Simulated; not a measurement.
Fermi surface of LiSb₃ (space group Pm-3m, No. 221) from first principles.

The calculation's input:

```yaml
crystal:
  lattice:
    - [4.681021, 0.0, 0.0]
    - [0.0, 4.681021, 0.0]
    - [0.0, 0.0, 4.681021]
  atoms:
    - { symbol: Li, position: [0.0, 0.0, 0.0] }
    - { symbol: Sb, position: [0.5, 0.0, 0.5] }
    - { symbol: Sb, position: [0.0, 0.5, 0.5] }
    - { symbol: Sb, position: [0.5, 0.5, 0.0] }
basis:
  ecutwfc: 420
kpoints:
  mp_grid: { grid: [8, 8, 8] }
hamiltonian:
  xc: pbe
scf:
  occupations: { method: gaussian, width: 0.05 }
output:
  forces: true
  eigenvalues: true
  eigenstates:
    nscf_kmesh: { grid: [24, 24, 24] }
    top_band: c12
    de_dk: true
    localisation: true
  stress: true
checkpoint:
  write: ck
  compress: false
  write_wavefunctions: false
  write_every: 100000
magnetization:
  noncollinear: true
  spin_orbit: true
```

Launched as:

```sh
dft run input.yaml --threads 1 --pin off --max-ram 3072MiB --backend cpu --events-out ev --progress --plain --runs-dir out
```

These are results of DFT PBE, spin-orbit coupling, plane waves, PAW; levels and slopes on a dense k mesh at the converged density, not measurements. Non-magnetic. With an inversion centre and no moment every band is doubly degenerate; a pair is shown and named once. Mesh 24×24×24, interpolated with the band slopes. Cell and positions as given, without relaxation. The cell comes from a database of computed structures, not from a measurement.

Four doubly degenerate bands cross the Fermi level; this is a three-dimensional metal. The density of states at the Fermi level is 2.2 states/eV per primitive cell. The intraband plasma frequency is 7.2 eV in all directions.

Band pair 45/46: one hole pocket centred at Γ (1.6 % of the zone); mean Fermi speed 9.9 × 10⁵ m/s.
Band pair 47/48: one hole pocket centred at R (20 % of the zone) and one hole pocket centred at Γ (4.5 % of the zone); weight Sb (93 %).
Band pair 49/50: three electron pockets centred at X (each 2.1 % of the zone) and an open electron network that joins neighbouring zones in all directions (16 % of the zone).
Band pair 51/52: three electron pockets centred at M (each 0.54 % of the zone) and three electron pockets centred at X (each 0.50 % of the zone); mean Fermi speed 12 × 10⁵ m/s; weight Sb (88 %) and Li (12 %).
A pocket cut by a face of the zone is counted once with the part on the opposite face.
Weights are shares of the states' density in the atoms' Voronoi cells.
The shape of the surface of band pair 49/50 changes its kind within 0.07 eV of this level, so small parts may appear, vanish, join or separate.

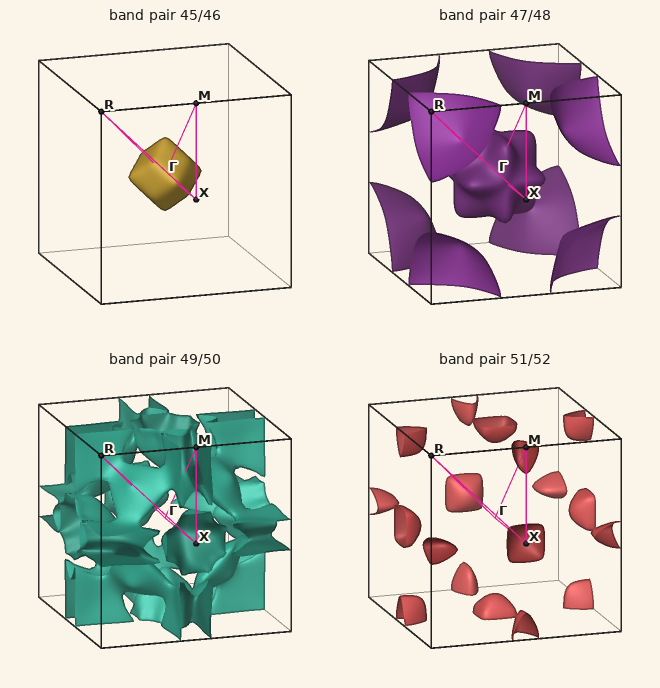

Each panel holds one band. The brighter face of a sheet looks towards empty states.

Necks and pockets thinner than about two mesh steps aren't resolved, so separate pockets may in truth be joined.

Cost: 14 min on 1 thread of Arm Neoverse V1 (shared host), peak memory 2.3 GiB.
